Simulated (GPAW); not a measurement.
**How little is enough? Convergence of the optics of BP**

Which mesh, basis and number of bands does the spectrum of BP need?

Main program and level: GPAW 26.7.0; DFT, PBE, plane-wave PAW (GPAW data sets), scalar-relativistic, RPA, optical limit.

### Step 1. Set-up

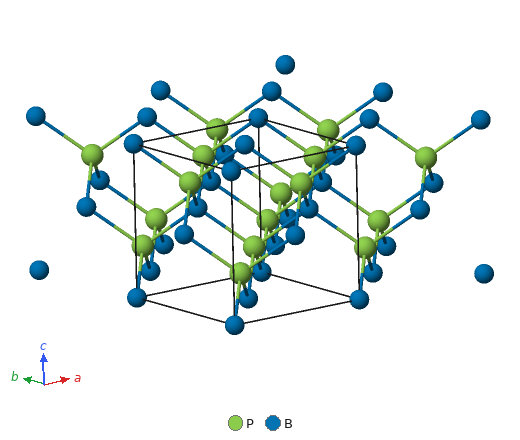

Start, viewed from a free direction; phosphorus green, boron blue. 2×2×1 cells are drawn. This picture shows the conventional cell, with its axes. Bonds to atoms that aren't drawn are left out. Some periodic images of atoms are drawn too.

As a file:

```cif
data_structure
_symmetry_space_group_name_H-M 'F-43m'
_symmetry_Int_Tables_number 216
_cell_length_a 4.5380
_cell_length_b 4.5380
_cell_length_c 4.5380
_cell_angle_alpha 90.000
_cell_angle_beta 90.000
_cell_angle_gamma 90.000
_cell_volume 93.45
loop_
_atom_site_label
_atom_site_type_symbol
_atom_site_symmetry_multiplicity
_atom_site_Wyckoff_symbol
_atom_site_fract_x
_atom_site_fract_y
_atom_site_fract_z
_atom_site_occupancy
P1 P 4 c 0.25000 0.25000 0.25000 1
B1 B 4 a 0.00000 0.00000 0.00000 1
```

### Step 2. Ground state

The self-consistent density comes first; it also tells whether there is a gap, which decides the occupations and the need for a Drude term.

Input file gs.py:

```python
from ase import Atoms
from ase.dft.bandgap import bandgap
from gpaw import GPAW, PW, FermiDirac

atoms = Atoms(['P', 'B'],
              cell=[[0.000000000000, 2.269000000000, 2.269000000000],
                    [2.269000000000, 0.000000000000, 2.269000000000],
                    [2.269000000000, 2.269000000000, 0.000000000000]],
              scaled_positions=[[0.750000000000, 0.750000000000, 0.750000000000],
                                [0.000000000000, 0.000000000000, 0.000000000000]],
              pbc=[True, True, True])
atoms.calc = GPAW(mode=PW(500), xc='PBE', kpts={'size': (8, 8, 8), 'gamma': True},
                  occupations=FermiDirac(0.05), maxiter=150, txt='gs.txt')
print('energy (eV)', atoms.get_potential_energy())
print('Fermi level (eV)', atoms.calc.get_fermi_level())
print('valence electrons', atoms.calc.get_number_of_electrons())
print('gap (eV)', bandgap(atoms.calc, output=None)[0])
print('direct gap (eV)', bandgap(atoms.calc, direct=True, output=None)[0])
atoms.calc.write('gs.gpw')
```

Command:

```
$ OMP_NUM_THREADS=1 python gs.py
```

Numbers of over 12 decimals in the logs are rounded to 6 here.

Log:

```text
__  _  _
 | _ |_)|_||  |
 |__||  | ||/\| - 26.7.0

Versions:
  Python: 3.12.14
  ASE:    3.29.0
  Numpy:  2.5.5
  Scipy:  1.18.1
  Libxc:  7.0.0

Input parameters:
  mode=PW(ecut=500.0),
  kpts=MonkhorstPack(size=(8, 8, 8), gamma=True),
  maxiter=150,
  occupations=Occupations(name='fermi-dirac', width=0.05, fixmagmom=False),
  xc=XC(name='PBE')

Diagonalizing LCAO Hamiltonian
Converting LCAO to pw mode

[...]
|          6 |        11.617 |     0.000 |
|          7 |        15.608 |     0.000 |

Gap: 1.276 eV
Transition (v -> c):
  (s=0, k=0, n=3, [0.00, 0.00, 0.00]) -> (s=0, k=12, n=4, [0.38, 0.38, 0.00])
Direct/indirect transitions are different
Direct gap: 3.405 eV
Transition at: (s=0, k=0, n=3, [0.00, 0.00, 0.00])

--- standard output ---
energy (eV) -12.879977
Fermi level (eV) 8.828232
valence electrons 8.0
gap (eV) 1.275588
direct gap (eV) 3.405497
[key lines of the parts left out:]
Converged in 8 steps
Free energy:     -12.879977
dipole moment: (-3.344662, -3.344662, -3.344662)  # |e|*Ang
```

Run time: 3.6 s. Hardware: 1 thread of Arm Neoverse V2, shared host; peak memory 0.12 GiB.

There is a gap, 1.28 eV on this mesh (points off the mesh can give less), so no carriers' term is needed.

### Step 3. Bands for the response

At the fixed density, many empty bands are solved on the mesh of the response, since the spectrum sums over them.

Input file nscf.py:

```python
from ase.dft.bandgap import bandgap
from gpaw import GPAW, FermiDirac

calc = GPAW('gs.gpw').fixed_density(kpts={'size': (13, 13, 13), 'gamma': True}, nbands=31, convergence={'bands': 25},
                                    occupations=FermiDirac(0.001), txt='nscf.txt')
print('gap (eV)', bandgap(calc, output=None)[0])
print('direct gap (eV)', bandgap(calc, direct=True, output=None)[0])
print('top band over the Fermi level (eV)', min(calc.get_eigenvalues(kpt=k)[24] for k in range(len(calc.get_ibz_k_points()))) - calc.get_fermi_level())
calc.write('full.gpw', mode='all')
```

Command:

```
$ OMP_NUM_THREADS=1 python nscf.py
```

Log:

```text
Diagonalizing LCAO Hamiltonian
Converting LCAO to pw mode
convergence criteria:
- Maximum integral of absolute [eigenst]ate change: 4e-08 eV^2 / valence electron
maximum number of iterations: 150

SCF iterations
|iter     |      energy | eigst |  dens |
|iter:   1||             | +3.50 |       |
|iter:   2||             | +1.78 |       |
|iter:   3||             | -0.38 |       |
[...]
|iter:   8||             | -6.53 |       |
|iter:   9||             | -7.24 |       |
|iter:  10||             | -7.81c|       |
SCF steps: 10
  __  _  _
 | _ |_)|_||  |
 |__||  | ||/\| - 26.7.0

Versions:
  Python: 3.12.14
  ASE:    3.29.0
  Numpy:  2.5.5
  Scipy:  1.18.1
  Libxc:  7.0.0

Input parameters:
  mode=PW(ecut=500.0),
  convergence={'bands': 25},
  gpts=array([18, 18, 18]),
  kpts=MonkhorstPack(size=(13, 13, 13), gamma=True),
  maxiter=150,
  nbands=31,
  occupations=Occupations(name='fermi-dirac', width=0.001, fixmagmom=False),
  parallel={},
  xc=XC(name='PBE')

--- standard output ---
gap (eV) 1.260535
direct gap (eV) 3.405497
top band over the Fermi level (eV) 39.177251
```

The job ended after 28 s (1 thread; peak memory 0.16 GiB).

### Step 4. Dielectric function, RPA

Transitions between filled and empty bands, summed over the zone, give the optical response, so mesh, band count and broadening shape it.

The induced potential is part of this response.

Input file df.py:

```python
from gpaw.response.df import DielectricFunction

df = DielectricFunction('full.gpw', frequencies={'type': 'nonlinear', 'domega0': 0.03, 'omega2': 8},
                        ecut=60,
                        eta=0.15,
                        nbands=25,
                        txt='df.txt')
for direction in ['x']:
    df.get_dielectric_function(xc='RPA', direction=direction, filename=f'df_{direction}.csv')
```

Command:

```
$ OMP_NUM_THREADS=1 python df.py
```

Log:

```text
Using integrator: PointIntegrator
NonLinearFrequencyDescriptor(from 0.000 to 63.145 eV, 494 points)
Nonperiodic BCs:  [False False False]
Using integrator: PointIntegrator
NonLinearFrequencyDescriptor(from 0.000 to 63.145 eV, 494 points)
Nonperiodic BCs:  [False False False]

Calculating chi0 body with:
    Ground state adapter containing:
    Number of spins: 1
    Number of kpoints: 2197
    Number of irreducible kpoints: 84
    Number of completely occupied states: 4
    Number of partially occupied states: 4

    Linear response parametrization:
    q_c: [0.0, 0.0, 0.0]
[...]
Calculating chi0 optical extensions with:
    Ground state adapter containing:
    Number of spins: 1
    Number of kpoints: 2197
    Number of irreducible kpoints: 84
    Number of completely occupied states: 4
    Number of partially occupied states: 4

    Linear response parametrization:
    Number of frequency points: 494
    Planewave cutoff: 60.0
    Number of bands: 25
    Number of planewaves: 27
    Broadening (eta): 0.15
Integrating chi0 head and wings.

Symmetries of q_c:
    Direct symmetries (Uq -> q): 24
    Indirect symmetries (TUq -> q): 24
In total 48 allowed symmetries.

84 groups of equivalent kpoints. 96.176604% reduction.

Integral kind: spectral function wings
```

It took 3.9 s on 1 thread; peak memory 0.21 GiB.

The Im ε, E ∥ x has structure finer than the step of the table below, so its rows give means over 1 eV, whole bins alone (the curve runs from 0 to 15.0 eV). Peaks (eV: height): 5.8: 29.0, 6.7: 23.9.

Values under the direct gap are tails of Lorentzian lines. Table of Im ε, E ∥ x by photon energy; means over each step:

| photon energy (eV) | Im ε, E ∥ x |
| --- | --- |
| 1 | 0.0738 |
| 2 | 0.194 |
| 3 | 0.744 |
| 4 | 4.46 |
| 5 | 11.4 |
| 6 | 21.9 |
| 7 | 15.7 |
| 8 | 5.73 |
| 9 | 5.81 |
| 10 | 3.31 |
| 11 | 2.09 |
| 12 | 2.15 |
| 13 | 1.29 |
| 14 | 1.11 |

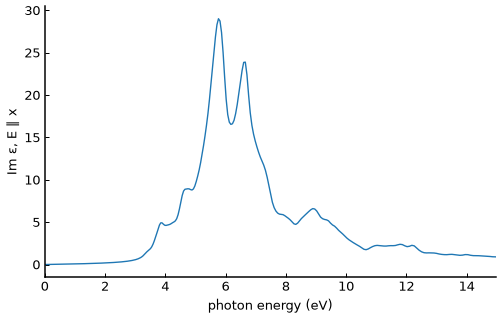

Im ε, E ∥ x against photon energy.

### Step 5. K-mesh of the sum at mesh points

A plain sum over mesh points converges slowly, because sharp features of the joint density of states are sampled at few places.

Changes to df.py since step 4:

```diff
@@ -5,3 +5,3 @@
                         eta=0.15,
-                        nbands=25,
+                        nbands=19,
                         txt='df.txt')
```

Each run of this series follows a band step on its own mesh, and only the first axis is run.

| k-mesh of the sum at mesh points | electronic dielectric constant ε∞, mean over x, y and z (by symmetry where fewer were run) | against the last (%) | curve against the last (%) | time | memory (GiB) |
| --- | --- | --- | --- | --- | --- |
| 5×5×5 | 10.99 | +24.44 | 62.2 | 4.9 s | 0.2 |
| 7×7×7 | 9.4 | +6.46 | 41.1 | 7.4 s | 0.2 |
| 9×9×9 | 8.965 | +1.54 | 33.7 | 11 s | 0.2 |
| 13×13×13 | 8.829 | +0.00 | 0.0 | 32 s | 0.21 |

The curve's departure is the area between Im ε of a run and of the last, over the area under the last, as far as both reach. Times are for 1 thread of Arm Neoverse V2, shared host, the bands' step included.

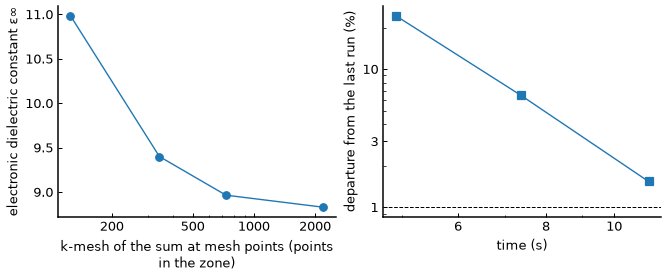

The result against the k-mesh of the sum at mesh points, and its departure from the last run against time; the dashed line marks 1 %.

The Im ε has structure finer than the step of the table below, so its rows give means over 1 eV, whole bins alone (the curve runs from 0 to 15.0 eV). Peaks (eV: height): 5×5×5 5.8: 66.2; 9×9×9 5.8: 36.7, 7.9: 15.1; 13×13×13 5.8: 29.0, 6.7: 23.9.

The runs together. Im ε against photon energy; means over each step:

| photon energy (eV) | 5×5×5 | 9×9×9 | 13×13×13 |
| --- | --- | --- | --- |
| 1 | 0.114 | 0.0770 | 0.0738 |
| 2 | 0.329 | 0.205 | 0.194 |
| 3 | 2.92 | 0.938 | 0.744 |
| 4 | 6.20 | 5.10 | 4.46 |
| 5 | 18.6 | 12.5 | 11.4 |
| 6 | 36.7 | 22.3 | 21.9 |
| 7 | 6.08 | 10.3 | 15.7 |
| 8 | 2.75 | 12.1 | 5.73 |
| 9 | 3.68 | 3.54 | 5.81 |
| 10 | 2.95 | 2.51 | 3.31 |
| 11 | 4.73 | 2.54 | 2.09 |
| 12 | 2.97 | 2.26 | 2.15 |
| 13 | 1.24 | 1.34 | 1.29 |
| 14 | 0.677 | 1.09 | 1.11 |

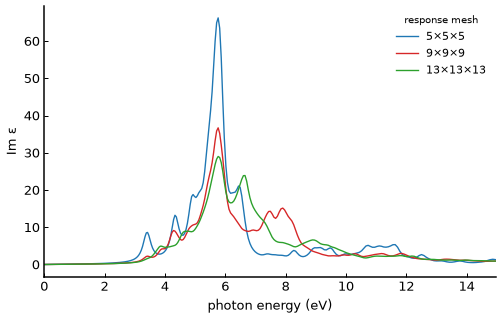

Im ε against photon energy.

The last two runs still differ by 1.5 %, so the k-mesh of the sum at mesh points isn't converged to 1 % within this series. The curve still moves by 34 % between the last two runs.

### Step 6. Number of bands

Each empty band adds transitions at higher energy and a little to the static response.

Changes to df.py since step 5:

```diff
@@ -5,3 +5,3 @@
                         eta=0.15,
-                        nbands=19,
+                        nbands=6,
                         txt='df.txt')
```

The other runs of the series differ from it in this setting alone.

| number of bands | electronic dielectric constant ε∞, mean over x, y and z (by symmetry where fewer were run) | against the last (%) | main peak (eV) | time | memory (GiB) |
| --- | --- | --- | --- | --- | --- |
| 6 bands | 7.788 | -11.79 | 5.78 | 31 s | 0.2 |
| 7 bands | 8.499 | -3.74 | 5.78 | 31 s | 0.2 |
| 10 bands | 8.777 | -0.59 | 5.78 | 31 s | 0.2 |
| 17 bands | 8.815 | -0.17 | 5.78 | 32 s | 0.21 |
| 25 bands | 8.829 | +0.00 | 5.78 | 32 s | 0.21 |

Times are for 1 thread of Arm Neoverse V2, shared host, the bands' step included.

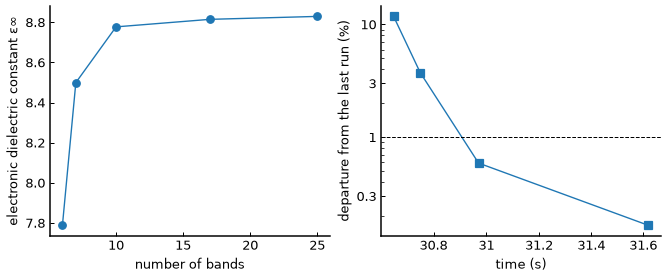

The result against the number of bands, and its departure from the last run against time; the dashed line marks 1 %.

The Im ε has structure finer than the step of the table below, so its rows give means over 0.5 eV, whole bins alone (the curve runs from 0 to 6.07 eV). Peaks (eV: height): 6 bands 5.77: 28.5; 10 bands 5.77: 28.8; 25 bands 5.77: 29.0.

The runs together. Im ε against photon energy; means over each step:

| photon energy (eV) | 6 bands | 10 bands | 25 bands |
| --- | --- | --- | --- |
| 0.5 | 0.0313 | 0.0341 | 0.0343 |
| 1.0 | 0.0664 | 0.0722 | 0.0726 |
| 1.5 | 0.110 | 0.120 | 0.120 |
| 2.0 | 0.172 | 0.187 | 0.188 |
| 2.5 | 0.276 | 0.302 | 0.304 |
| 3.0 | 0.536 | 0.600 | 0.603 |
| 3.5 | 1.88 | 2.09 | 2.11 |
| 4.0 | 4.27 | 4.68 | 4.71 |
| 4.5 | 6.21 | 7.01 | 7.05 |
| 5.0 | 9.60 | 10.1 | 10.1 |
| 5.5 | 20.2 | 20.8 | 21.0 |

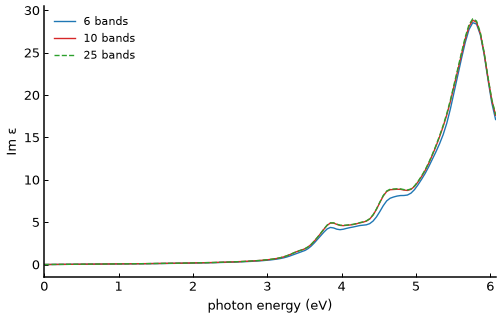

Im ε, plotted against photon energy.

From 10 bands on, the result stays within 1 % of the last run, at 96 % of its time.

### Step 7. Local-field cutoff

This series holds local fields. The dielectric matrix grows with this cutoff, and its cost grows faster.

Input file df.py:

```python
from gpaw.response.df import DielectricFunction

df = DielectricFunction('full.gpw', frequencies={'type': 'nonlinear', 'domega0': 0.03, 'omega2': 8},
                        ecut=10,
                        eta=0.15,
                        nbands=25,
                        txt='df.txt')
for direction in ['x']:
    df.get_dielectric_function(xc='RPA', direction=direction, filename=f'df_{direction}.csv')
```

The other runs of the series differ from it in this setting alone.

| local-field cutoff | electronic dielectric constant ε∞, mean over x, y and z (by symmetry where fewer were run) | against the last (%) | main peak (eV) | curve against the last (%) | time | memory (GiB) |
| --- | --- | --- | --- | --- | --- | --- |
| 10 eV | 9.431 | +9.91 | 5.74 | 13.7 | 32 s | 0.2 |
| 20 eV | 9.431 | +9.91 | 5.74 | 13.7 | 32 s | 0.2 |
| 40 eV | 8.952 | +4.34 | 5.76 | 7.6 | 32 s | 0.2 |
| 60 eV | 8.829 | +2.91 | 5.78 | 4.7 | 32 s | 0.21 |
| 100 eV | 8.596 | +0.18 | 5.79 | 0.3 | 33 s | 0.27 |
| 150 eV | 8.58 | +0.00 | 5.79 | 0.0 | 35 s | 0.48 |

Times are for 1 thread of Arm Neoverse V2, shared host, the bands' step included.

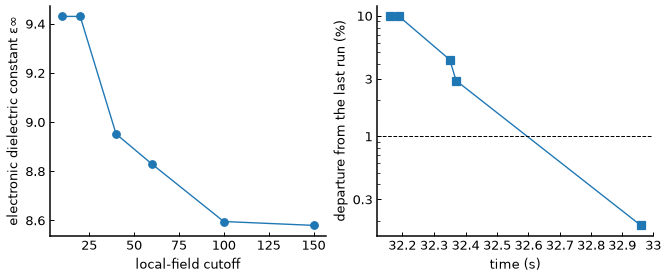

The result against the local-field cutoff, and its departure from the last run against time; the dashed line marks 1 %.

The Im ε has structure finer than the step of the table below, so its rows give means over 1 eV, whole bins alone (the curve runs from 0 to 15.0 eV). Peaks (eV: height): 10 eV 5.8: 32.6, 6.6: 25.5; 60 eV 5.8: 29.0, 6.7: 23.9; 150 eV 5.8: 27.3, 6.7: 23.7.

The runs together. Table of Im ε by photon energy; means over each step:

| photon energy (eV) | 10 eV | 60 eV | 150 eV |
| --- | --- | --- | --- |
| 1 | 0.0817 | 0.0738 | 0.0699 |
| 2 | 0.215 | 0.194 | 0.183 |
| 3 | 0.824 | 0.744 | 0.696 |
| 4 | 4.98 | 4.46 | 4.13 |
| 5 | 13.3 | 11.4 | 10.4 |
| 6 | 24.6 | 21.9 | 20.8 |
| 7 | 15.8 | 15.7 | 15.9 |
| 8 | 5.79 | 5.73 | 5.84 |
| 9 | 5.87 | 5.81 | 5.89 |
| 10 | 3.10 | 3.31 | 3.49 |
| 11 | 2.10 | 2.09 | 2.13 |
| 12 | 2.03 | 2.15 | 2.23 |
| 13 | 1.22 | 1.29 | 1.35 |
| 14 | 1.04 | 1.11 | 1.14 |

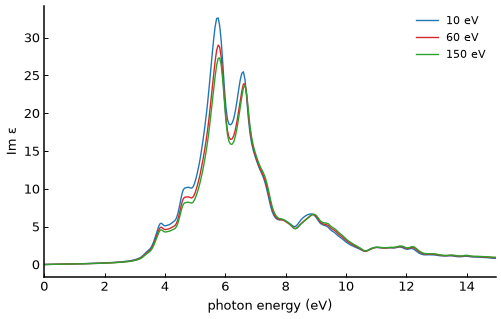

Im ε against photon energy.

From 100 eV on, the result stays within 1 % of the last run, at 94 % of its time. The whole curve is within 5 % from 60 eV on. The first 2 runs hold no local fields at all, since the cutoff lies under the shortest reciprocal vector.

### Step 8. What came out

| Property | Result |
| --- | --- |
| k-mesh of the sum at mesh points | not converged (8.829, 32 s) |
| number of bands | 10 bands (8.777, 31 s) |
| local-field cutoff | 100 eV (8.596, 33 s) |

In words: Settings that hold the static response within 1 %: number of bands: 10 bands; local-field cutoff: 100 eV. Not converged here: k-mesh of the sum at mesh points. The static response is most sensitive to the k-mesh of the sum at mesh points, where the cheapest run is off by 24.4 %. For the whole curve within 5 %: local-field cutoff: 60 eV. Converging each setting alone doesn't prove that they hold together. Convergence concerns the numerics only. Excitons and phonon-assisted transitions are missing; PBE gaps are as a rule too small, which pulls the onset down and ε∞ up. The sum runs over mesh points, so small or evenly spaced maxima can still be ripples of the mesh.

[Machine, clock and banner lines and Python warnings are left out of the logs.]

[Logs are printed without paths, hosts, clocks, repeated set-up lines and the standing remarks that a program may print on its own settings, such as how far it seeks lower states.]

[Hosts, paths, dates, database ids (printed as entryN), source tags and the programs' standing remarks are cut or masked in the printed files.]
